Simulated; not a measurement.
# V_Th in ThCl4 (I4_1/amd), charge −2, part 2 of 2

Wanted: the geometry of V_Th at charge −2 in ThCl4 (I4_1/amd), and the states that it brings. We take a cell of 80 host atoms with 1 Th taken out.

Plane-wave PAW DFT, PBEsol; relaxation and single points of a defect supercell at fixed charge in a uniform background.

So far: Starting point; Geometry, PBEsol.

## 2. Geometry, PBEsol (continued)

Level of this step: plane-wave PAW DFT, PBEsol; relaxation of all atoms of a supercell at fixed charge in a uniform background; PAW set soft_1.

The steps of the relaxation:

| step | energy less that of the first step (eV) | largest force component (eV/Å) |
| --- | --- | --- |
| 1 | 0.0000 | 2.4673 |
| 2 | -1.4695 | 1.4375 |
| 3 | -1.8507 | 0.1816 |
| 4 | -1.8881 | 0.1148 |
| 5 | -1.9117 | 0.0216 |
| 6 | -1.9109 | 0.0366 |
| 7 | -1.9147 | 0.0206 |
| 8 | -1.9173 | 0.0396 |
| 9 | -1.9153 | 0.0926 |
| 10 | -1.9184 | 0.0094 |

Relaxation steps 6, 9 were tried and not accepted.

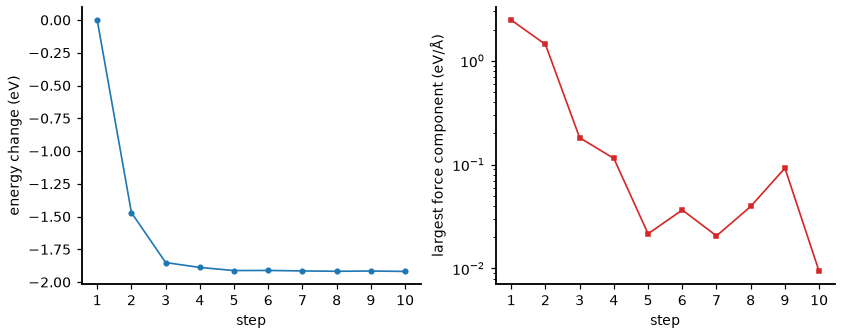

Energy and largest force along the relaxation.

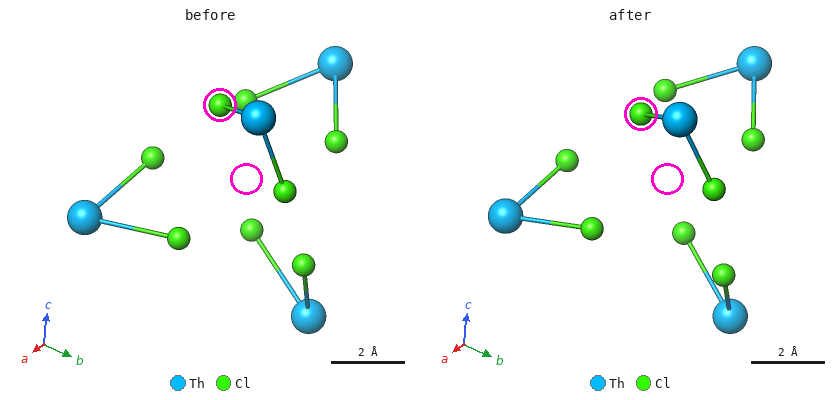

Before and after: the atoms that start within 5 Å of the centre. Cl53, which moves most, is ringed if it is among them. A ring with no atom in it marks the empty centre.

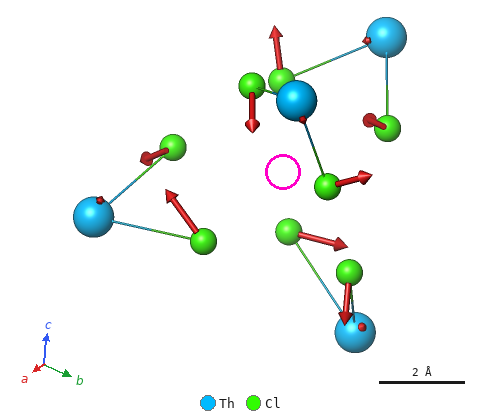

Displacements in the relaxation from the typed sites near the centre, exaggerated, the mean shift taken out; the longest in the cell stands for 0.34 Å. A ring marks the centre wherever it is empty.

The atoms that moved most (Å, from the sites as typed, ahead of the random displacement, the mean shift of all atoms taken out):

| atom | dx | dy | dz | length |
| --- | --- | --- | --- | --- |
| Cl53 | -0.185 | 0.015 | 0.290 | 0.344 |
| Cl9 | 0.184 | -0.015 | 0.289 | 0.343 |
| Cl48 | -0.015 | 0.183 | -0.288 | 0.342 |
| Cl74 | 0.015 | -0.181 | -0.290 | 0.342 |
| Cl10 | -0.117 | -0.186 | -0.190 | 0.290 |
| Cl14 | 0.114 | 0.185 | -0.184 | 0.285 |
| Cl75 | 0.177 | 0.113 | 0.183 | 0.279 |
| Cl67 | -0.174 | -0.115 | 0.185 | 0.279 |

The largest force component ends at 0.0094 eV/Å, within the tolerance of 0.02 eV/Å. The energy fell by 1.92 eV, counted from the randomly displaced start.

The atoms nearest to the centre after the run:

```csv
atom,distance (Å)
Cl9,2.688
Cl74,2.689
Cl48,2.692
Cl53,2.693
Cl14,3.104
Cl67,3.109
Cl75,3.109
Cl10,3.112
```

## 3. Levels and charges at this geometry

The energy is taken again at one point at (¼, ¼, ¼), on the same structure. This run also reports how far each state near the gap is spread.

The sampling is now one point at (¼, ¼, ¼).

qm2.semi/input.yaml reads:

```yaml
crystal:
  checkpoint: "../qm2.relax.run"
  host: checkpoint
total_charge: -2
basis:
  ecutwfc: 420
  xc_grid: 2
hamiltonian:
  xc: pbesol
  pseudopotentials: { kind: paw, paw: { folder: soft_1 }, xc_functional: pbe }
kpoints:
  mp_grid: { grid: [1, 1, 1], shift: [0.25, 0.25, 0.25] }
scf:
  occupations: { method: fermi_dirac, width: 0.01 }
  max_iter: 100
output:
  forces: true
  charged_corrections:
    epsilon: [4.05, 4.05, 3.65]
    static_epsilon: [11.69, 11.69, 6.61]
    defect_position: [0.5, 0.5, 0.5]
  eigenvalues: true
  eigenstates: { localisation: true }
  populations: true
checkpoint:
  read: "../qm2.relax.run"
  write: "../qm2.semi.run"
  compress: false
  write_wavefunctions: false
  write_every: 100000
```

Launch:

```
> dft run input.yaml --threads 8 --pin off --max-ram 17899MiB --backend cpu --events-out ev --progress --plain --runs-dir out
```

Numbers of over 12 decimals in the logs are rounded to 6 here.

Log:

```text
[...]
crystal.checkpoint: the structure is that of <dir>, a `relax` run, at its step 10: its result, under pbesol at a charge of -2 e; 79 atoms read, 0 with a starting moment; crystal.structure_sha256 for this input is
Th: projections on atomic orbitals take those of the free atom [Xe 4f14 5d10] 5f0 6s2 6p6 6d2 7s2, of charge +0.00 (hamiltonian.pseudopotentials.projection_atoms); [...]
[...]
Crystal: 79 atoms, lattice volume = 2140.224 Å³
Basis set: ecut = 420 eV, 41909 PW (Γ), exchange–correlation on 192×192×192 points (8 copies of the dense FFT grid, shifted against one another)
Bands: 394, of which v1, the nominal top of the filled ones, is band 315 counted from 1 (314 counted from 0)
Symmetry: 1 space group operations
[...]
k-points: 1
[...]
Stability of the state it starts from, as read at its close in the unpolarized treatment: not read negative (Ritz values of 1 − χ₀K, real part plus size of imaginary part, from 1.1 to 1.2, by its mixing steps under no symmetry)
[...]
iter 1 solved again at ethr=3.99e-6 eV; its pass at ethr=3.10e-3 eV (dr2=2.52e-2 eV) is discarded
[...]
SCF iter  21: F=-263967.114424 eV  HF=-263967.114424 eV  |F-HF|=6.83e-8  |Δ(HF+E_count)|=   2.10e-9  Δρ=1.17e-6  dr2=7.92e-8  ethr=1.59e-11  ⟨swp⟩=4.0  Hψ=1221  notcnv=0
SCF 1 converged in 21 iterations: F = -263967.114424 eV  dr2 = 7.92e-8
[...]
SCF converged after 21 iterations
Free energy (F): -263967.114424 eV
[...]
Internal energy: -263967.094224 eV  (E = F + TS)
E sigma→0 (E₀):  -263967.104324 eV
Entropy (-TS):   -0.020199 eV (-0.256 meV/atom)
Fermi energy:    4.155594 eV
[...]
--- Forces (eV/Å), atoms counted from 1 ---
  atom   1  Th     0.01909860    -0.01521688    -0.05498766
  atom   2  Th    -0.01666441     0.01784829     0.00095270
  [... 6 atoms left out ...]
  atom   9  Cl    -0.03683041     0.07174327    -0.00500228
  atom  10  Cl    -0.08657536     0.01793658    -0.01979112
  [... 3 atoms left out ...]
  atom  14  Cl     0.08787150    -0.01843675    -0.02045609
  [... 16 atoms left out ...]
  atom  31  Th    -0.01889614     0.02048810    -0.05012363
  [... 16 atoms left out ...]
  atom  48  Cl     0.07145934    -0.03690113     0.00442078
  [... 4 atoms left out ...]
  atom  53  Cl     0.03643727    -0.07098212    -0.00454686
  [... 13 atoms left out ...]
  atom  67  Cl     0.01728866    -0.08950662     0.02209827
  [... 6 atoms left out ...]
  atom  74  Cl    -0.07048803     0.03588821     0.00385697
  atom  75  Cl    -0.01836449     0.08880224     0.02151630
  [... 4 atoms left out ...]
  max |Σ_I F_I| component: 6.04e-5 eV/Å
[...]
F Makov-Payne    = n/a  (the rows are of the electrons' constant alone; dft place-levels tells what screens the charge)
[...]
--- Band table (eV) ---
[...]
--- Löwdin populations: 79 sites ---
  site symbol       q [e]
     0     Th     11.3433
     1     Th     11.3038
  [... 6 atoms left out ...]
     8     Cl      7.1300
     9     Cl      7.1425
  [... 3 atoms left out ...]
    13     Cl      7.1414
  [... 16 atoms left out ...]
    30     Th     11.3431
  [... 16 atoms left out ...]
    47     Cl      7.1313
  [... 4 atoms left out ...]
    52     Cl      7.1297
  [... 13 atoms left out ...]
    66     Cl      7.1413
  [... 6 atoms left out ...]
    73     Cl      7.1302
    74     Cl      7.1410
  [... 4 atoms left out ...]
  spilling = 0.003206 (of n_electrons = 630.000000)
```

Wall time 61 s (8 threads of Arm Neoverse V2, shared host); peak memory 4.2 GiB.

Under PBEsol at one point at (¼, ¼, ¼) the largest force component on this structure is 0.09 eV/Å.

From eigenstates.tsv, first k-point; energies on the run's zero. The participation number counts the atoms that a state is spread over, of 79; bands count from 0.

```csv
spin,band,energy (eV),occupation,participation,largest share on,share
both,310,3.655,2.00,11.0,Cl48,0.15
both,311,3.716,2.00,21.0,Cl48,0.10
both,312,4.102,1.99,10.8,Cl10,0.12
both,313,4.109,1.98,12.0,Cl67,0.11
both,314,4.140,1.67,10.5,Cl53,0.11
both,315,4.171,0.36,11.1,Cl9,0.13
both,316,7.491,0.00,6.1,Th12,0.35
both,317,7.502,0.00,5.8,Th12,0.36
both,318,7.503,0.00,5.9,Th12,0.35
both,319,7.514,0.00,4.9,Th12,0.40
both,320,7.529,0.00,9.1,Th12,0.22
```

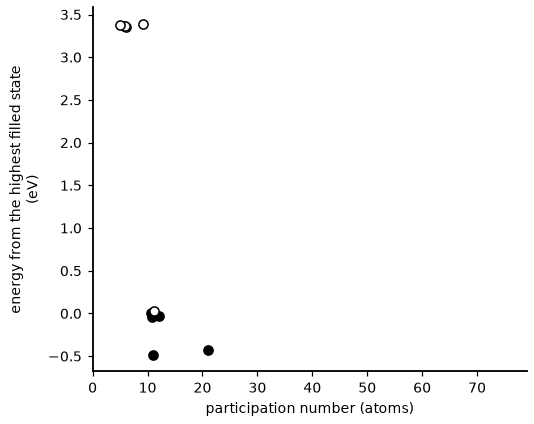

States next to the filling edge at the first k-point: energy against spread. Filled marks are occupied, open marks empty.

Löwdin populations of the atoms near the centre, and their excess over far atoms of the same element, which can also hold differences between inequivalent host sites (the log counts sites from 0):

| atom | distance from the centre (Å) | electrons | excess |
| --- | --- | --- | --- |
| Cl9 | 2.69 | 7.130 | -0.037 |
| Cl74 | 2.69 | 7.130 | -0.037 |
| Cl48 | 2.69 | 7.131 | -0.036 |
| Cl53 | 2.69 | 7.130 | -0.038 |
| Cl14 | 3.10 | 7.141 | -0.026 |
| Cl67 | 3.11 | 7.141 | -0.026 |
| Cl75 | 3.11 | 7.141 | -0.026 |
| Cl10 | 3.11 | 7.142 | -0.025 |

## 4. What came out

```yaml
charge: −2
total_moment: none, the run has no spin polarisation
energy_over_the_lowest_state_of_this_charge_uncorrected: 0.35 eV
energy_gained_in_the_first_finished_relaxation_of_this_state_as_set_up: 1.92 eV, from the randomly displaced start
largest_displacement_from_the_ideal_sites: 0.34 Å
atoms_nearest_to_the_centre: Cl 2.69, Cl 2.69, Cl 2.69, Cl 2.69, Cl 3.10, Cl 3.11, Cl 3.11, Cl 3.11 Å
states_at_the_filling_edge: filled in part
```

**Reading.** At charge −2 the cell relaxes by 1.92 eV from its start (a figure that depends in part on that start) in its first finished relaxation; after the last one (PBEsol) atoms stand up to 0.34 Å from the ideal sites. Another run of this charge, with another spin or start, lies 0.35 eV lower under PBEsol at one point at (¼, ¼, ¼), so this is not the ground state. The energy fell by 1.918 eV from the randomly displaced start; against the sites as typed, Cl53 ends farthest off, by 0.34 Å, once the mean shift is taken out. Under PBEsol at one point at (¼, ¼, ¼), some levels at the filling edge are filled in part, under a smearing of 0.01 eV. Keep in mind: one k-point off the zone centre stands for the whole zone; PBEsol makes the gap too small and tends to spread out bound carriers; spin–orbit coupling, which can matter with heavy atoms, is left out.

[Logs are printed without paths, hosts, clocks, repeated set-up lines and the standing remarks that a program may print on its own settings, such as how far it seeks lower states.]

[Hosts, paths, dates, database ids (printed as entryN), source tags and the programs' standing remarks are cut or masked in the printed files.]

[A defect's name tells the site on which it was built; relaxed atoms can leave that site.]

[For some hosts the program warned that the k-mesh of the response run may be too coarse for force constants and the static dielectric constant; such warnings are not shown here.]
